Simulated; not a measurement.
Single-point calculation, with input and output: LaGe$_{2}$Rh$_{2}$

System: LaGe$_{2}$Rh$_{2}$ (I4/mmm, 5 atoms in the cell).
Method: DFT PBE, scalar-relativistic, plane waves, PAW, no spin polarisation.

The structure derives from a Materials Project entry. Figures and captions count atoms from 1; the log counts them from 0 in places.

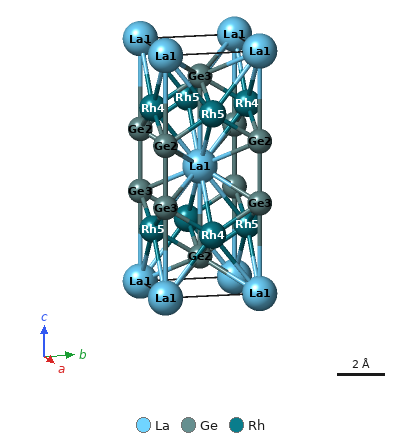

**Figure 1.** The structure (ball-and-stick view of the cell 2 times as large as that of the calculation, set on its symmetry axes, seen slightly off an axis; atoms are numbered from 1 in the order of the input). An atom can appear more than once, as a periodic image.

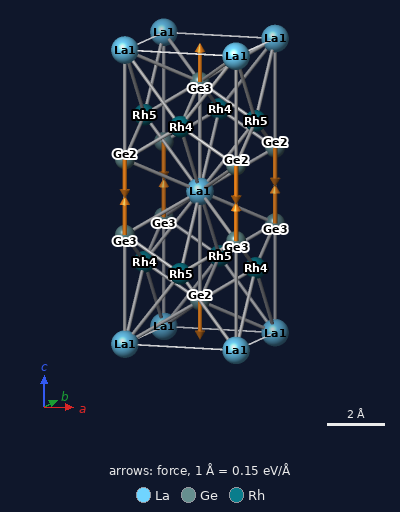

**Figure 2.** Forces on the atoms as orange arrows (ball-and-stick view of the cell 2 times as large as that of the calculation, set on its symmetry axes, seen slightly off an axis; atoms are numbered from 1 in the order of the input). The largest act on Ge2, Ge3 (0.21 eV/Å). The geometry is not a stationary point of this energy.

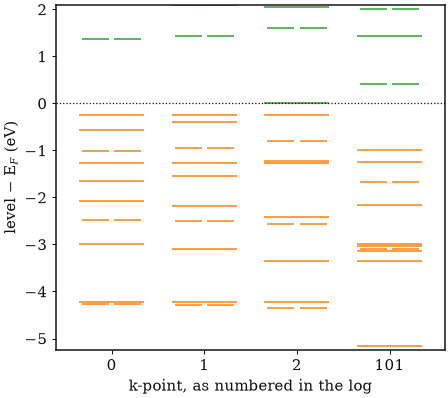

**Figure 3.** Kohn–Sham levels near the Fermi level (dotted) at the few k-points that the log prints; levels within 0.02 eV of each other stand side by side. The system is metallic on the full mesh.

The input and output of the run follow.

Input
```yaml
crystal:
  lattice:
    - [0.0, -4.1942619228, 0.0]
    - [4.1942619228, 0.0, 0.0]
    - [-2.0971309614, 2.0971309614, 5.303591284]
  atoms:
    - { symbol: La, position: [0.0, 0.0, 0.0] }
    - { symbol: Ge, position: [0.62789118, 0.62789118, 0.25578236] }
    - { symbol: Ge, position: [0.37210882, 0.37210882, 0.74421764] }
    - { symbol: Rh, position: [0.75, 0.25, 0.5] }
    - { symbol: Rh, position: [0.25, 0.75, 0.5] }
basis:
  ecutwfc: 420
  fft_grid_basis: typed
kpoints:
  mp_grid: { grid: [10, 10, 10] }
hamiltonian:
  xc: pbe
  pseudopotentials: { kind: paw }
scf:
  occupations: { method: gaussian, width: 0.05 }
  n_extra_bands: 6
output:
  forces: true
  stress: false
  eigenvalues: true
  bader: false
  write_density: false
  volumetric_format: npy
  band_densities:
    - { e_range: [-0.25, 0.25] }
    - { e_range: [-1.2, 0.0] }
    - { e_range: [0.0, 1.2] }
    - { e_range: [-5.89, -3.91] }
    - { e_range: [-3.91, -1.96] }
    - { e_range: [-10.93, -8.15] }
    - { e_range: [-16.71, -16.15] }
  dos:
    e_range: [-30, 8]
    de: 0.02
    method: { smearing: { sigma: 0.03, scheme: gaussian } }
    projected: { site_lists: { Ge: [Ge], La: [La], Rh: [Rh] } }
checkpoint:
  read: start.run
  write: ck
  compress: false
  write_wavefunctions: false
  write_every: 100000
```

Run as:
```bash
dft run input.yaml --threads 2 --pin off --max-ram 4096MiB --backend cpu --events-out ev --progress --plain --runs-dir out
```

The program's output
```
La: projections on atomic orbitals take those of the free atom [Kr 4d10] 4f0 5s2 5p6 5d1 6s2, of charge +0.00 (hamiltonian.pseudopotentials.projection_atoms); the dataset's partial waves leave at most 1.9e-5 of an orbital's norm unspanned inside its sphere
scf.n_extra_bands = 6 over 37 filled bands (N_el = 73.0): the run solves 43 bands
Engine: dft, aarch64-unknown-linux-gnu
Pseudopotentials: kind: paw
Pseudopotential: La, paw, valence charge 11, recommended cutoff 420 eV (normal), La.paw
Pseudopotential: Ge, paw, valence charge 14, recommended cutoff 420 eV (normal), Ge.paw
Pseudopotential: Rh, paw, valence charge 17, recommended cutoff 420 eV (normal), Rh.paw
Functional definition: PBE
  parameter kappa = 0.804
  parameter beta = 0.06672455060314922
  exchange = pbe_x(kappa = kappa, mu = beta*pi^2/3)
  correlation = pbe_c(beta = beta)
Crystal: 5 atoms, lattice volume = 93.300 Å³
Basis set: ecut = 420 eV, 1797 PW (Γ), exchange–correlation on 60×60×90 points (8 copies of the dense FFT grid, shifted against one another)
Bands: 43, of which v1, the nominal top of the filled ones, is band 37 counted from 1 (36 counted from 0)
Symmetry: 16 space group operations
Space group: I4/mmm (ITA 139), of the structure as read, at distance tolerance 4.5e-5 Å
k-points: 102 of 1000
Non-local potential: La, projectors of the file, l = 0: 3, l = 1: 2, l = 2: 2, l = 3: 3
Non-local potential: Ge, projectors of the file, l = 0: 2, l = 1: 2, l = 2: 3, l = 3: 1
Non-local potential: Rh, projectors of the file, l = 0: 3, l = 1: 2, l = 2: 2, l = 3: 1
PAW form: soft (Blöchl's): semilocal exchange-correlation on the pseudo side does not see the compensation charge
PAW one-centre angular grid: La, 590 points (default); XC on 64 Gauss nodes
PAW one-centre angular grid: Ge, 590 points (default); XC on 64 Gauss nodes
PAW one-centre angular grid: Rh, 590 points (default); XC on 64 Gauss nodes
Initial density: read from a saved state, or passed on in memory by an earlier SCF of this step, an earlier step, the calling program or the single point that the run made first
Stability of the state it starts from, as read at its close in the unpolarized treatment: not read negative (Ritz values of 1 − χ₀K, real part plus size of imaginary part, from 1.2 to 1.3, by its mixing steps under the symmetry group of the SCF that read it)
Initial wavefunctions: pseudopotential atomic-orbital guess
Functional: x = pbe(κ = 0.804, μ = 0.2195149727645171), c = pbe(β = 0.06672455060314922)
iter 1 solved again at ethr=3.06e-7 eV; its pass at ethr=3.10e-3 eV (dr2=2.23e-4 eV) is discarded
SCF iter   1: F=—  HF=-27650.314570 eV  |F-HF|=—  |Δ(HF+E_count)|=         —  Δρ=2.87e-6  dr2=6.96e-9  ethr=3.06e-7  ⟨swp⟩=3.8  Hψ=27109  notcnv=0
eigensolver tolerance schedule: the retry pair's looser diagonalisation over-reported the residual by 32111.96 of it (diagonalisation noise at an unbounded share of the residual, at the tolerance the schedule requests for it); recorded, not acted on — ethr = c·dr2/N_el stays at c = 1.0e-1
preconditioner: auto → Kerker (q_TF=auto, 2.619 Å⁻¹)  [metal: Δε(μ)=0.014 eV  Ē_g=14.181 eV  σ=0.050 eV  W_gap=0.15  n_scr=32 (ndim 8)  ℏωp=28.5 eV  f_vac=0.000  D(μ)=3.57/eV (n_scr^D=32)]
SCF iter   2: F=—  HF=-27650.314572 eV  |F-HF|=—  |Δ(HF+E_count)|=   2.77e-6  Δρ=1.59e-6  dr2=2.66e-9  ethr=9.53e-12  ⟨swp⟩=9.1  Hψ=20409  notcnv=0
SCF iter   3: F=-27650.314572 eV  HF=-27650.314572 eV  |F-HF|=2.11e-10  |Δ(HF+E_count)|=  2.80e-10  Δρ=9.30e-7  dr2=1.11e-9  ethr=3.64e-12  ⟨swp⟩=2.0  Hψ=10602  notcnv=0
SCF 1 converged in 3 iterations: F = -27650.314572 eV  dr2 = 1.11e-9
  greatest PAW one-centre occupation: 1.000 electrons in one spin orbital (limit 2), on the Rh atom at site 4 (counted from 0), in its partial waves of l = 0
NSCF: frozen V_eff on 52 k-points
SCF converged after 3 iterations
Free energy (F): -27650.314572 eV
Harris-Foulkes:  -27650.314572 eV  (|F-HF|=2.11e-10)
Internal energy: -27650.310104 eV  (E = F + TS)
E sigma→0 (E₀):  -27650.312338 eV
Entropy (-TS):   -0.004469 eV (-0.894 meV/atom)
Fermi energy:    15.590246 eV
--- Per-component energies (eV) ---
  E_band       = -496.915826
  E_kinetic    = 1568.317994
  E_local      = -9499.668835  (includes V_loc(G=0)·N_el)
  E_nonlocal   = 1644.156967
  E_hartree    = 3932.051906
  E_xc         = -737.340641
  E_vxc        = -838.122061  (∫ρ·V_xc dr)
  E_paw        = -16632.604937  (= ΣΔE_a)
  E_vpaw       = -1235.705903  (= ΣTr[D̂ρ^β])
  E_aug_tail   = 0.002528  (compensation charges beyond the density's cutoff)
  E_ewald      = -7925.225085
  E_smearing   = -0.004469  (= −TS)
  E_closure    = 0.000000  (closes the sum)
  Σ components = -27650.314572   (vs F -27650.314572, Δ=0.00e0)
--- Forces (eV/Å), atoms counted from 1 ---
  atom   1  La     0.00000000     0.00000000     0.00000000
  atom   2  Ge     0.00000000     0.00000000    -0.21237252
  atom   3  Ge     0.00000000     0.00000000     0.21237252
  atom   4  Rh     0.00000000     0.00000000    -0.00000000
  atom   5  Rh     0.00000000     0.00000000    -0.00000000
  max |Σ_I F_I| component: 1.39e-17 eV/Å
--- Band table (eV; the first three rows and the last of 102) ---
  k-point 0: bands = ["-63.0387", "-63.0174", "-31.0607", "-31.0607", "-30.9277", "-30.9277", "-30.8853", "-30.8557", "-16.9681", "-8.9288", "-8.8981", "-8.8981", "-8.8576", "-8.8576", "-8.8473", "-8.8468", "-8.8385", "-8.8275", "-8.8241", "-0.7526", "-0.6481", "-0.6481", "4.6937", "7.1715", "9.7185", "11.3241", "11.3241", "11.3687", "12.6040", "13.1153", "13.1153", "13.5245", "13.9423", "14.3230", "14.5763", "14.5763", "15.0270", "15.3479", "16.9603", "16.9603", "17.6927", "17.7133", "17.7800"]
  k-point 1: bands = ["-63.0387", "-63.0174", "-31.0607", "-31.0607", "-30.9277", "-30.9277", "-30.8853", "-30.8557", "-16.9678", "-8.9288", "-8.8981", "-8.8981", "-8.8576", "-8.8576", "-8.8487", "-8.8453", "-8.8382", "-8.8278", "-8.8240", "-0.7616", "-0.6475", "-0.6475", "4.7512", "7.0790", "9.8025", "11.3019", "11.3019", "11.3700", "12.4852", "13.0881", "13.0881", "13.4065", "14.0560", "14.3230", "14.6360", "14.6360", "15.2054", "15.3479", "17.0272", "17.0272", "17.6806", "17.7175", "17.7744"]
  k-point 2: bands = ["-63.0387", "-63.0174", "-31.0607", "-31.0607", "-30.9277", "-30.9277", "-30.8854", "-30.8557", "-16.9673", "-8.9288", "-8.8982", "-8.8982", "-8.8576", "-8.8576", "-8.8503", "-8.8438", "-8.8374", "-8.8286", "-8.8239", "-0.7849", "-0.6459", "-0.6459", "4.9143", "6.8493", "9.9794", "11.2463", "11.2463", "11.3735", "12.2326", "13.0191", "13.0191", "13.1715", "14.3229", "14.3582", "14.7969", "14.7969", "15.3479", "15.6095", "17.1980", "17.1980", "17.6421", "17.7296", "17.7521"]
  k-point 101: bands = ["-63.0280", "-63.0280", "-31.0778", "-31.0778", "-30.9149", "-30.9149", "-30.8697", "-30.8697", "-16.9286", "-8.9279", "-8.9060", "-8.9046", "-8.8642", "-8.8626", "-8.8457", "-8.8412", "-8.8337", "-8.8323", "-8.8214", "-0.9432", "-0.9357", "-0.6665", "5.7676", "7.4083", "10.3124", "10.4221", "12.2467", "12.4603", "12.4904", "12.4912", "12.5520", "12.5974", "13.4238", "13.9119", "13.9175", "14.3443", "14.5964", "16.0037", "16.0112", "17.0234", "17.5953", "17.6061", "17.7413"]
--- Band densities, each state counted as filled ---
  window                                       electrons  max residual (eV)  cut levels
  e_range: [-0.25, 0.25]                        1.330000             9.2e-5           0
  e_range: [-1.2, 0]                            2.694000             2.4e-6           0
  e_range: [0, 1.2]                             4.032000             1.4e-4           0
  e_range: [-5.89, -3.91]                       5.760000             2.3e-6           0
  e_range: [-3.91, -1.96]                      13.436000             2.0e-6           0
  e_range: [-10.93, -8.15]                      4.000000             2.3e-6           0
  e_range: [-16.71, -16.15]                     6.000000             2.3e-6           0
```

Key numbers

- outcome: converged
- space group (tolerance 0.01 Å): I4/mmm (139)
- electrons treated: 73
- free energy: −27650.3146 eV
- Fermi energy: 15.590 eV
- gap on the k-point mesh: none (metallic)
- largest force (length of the vector): 0.212 eV/Å
- hardware: 2 threads of Arm Neoverse N1, 98 GiB of memory available, shared host
- wall time: 30 s (CPU time 58 s)
- peak memory: 0.59 GiB
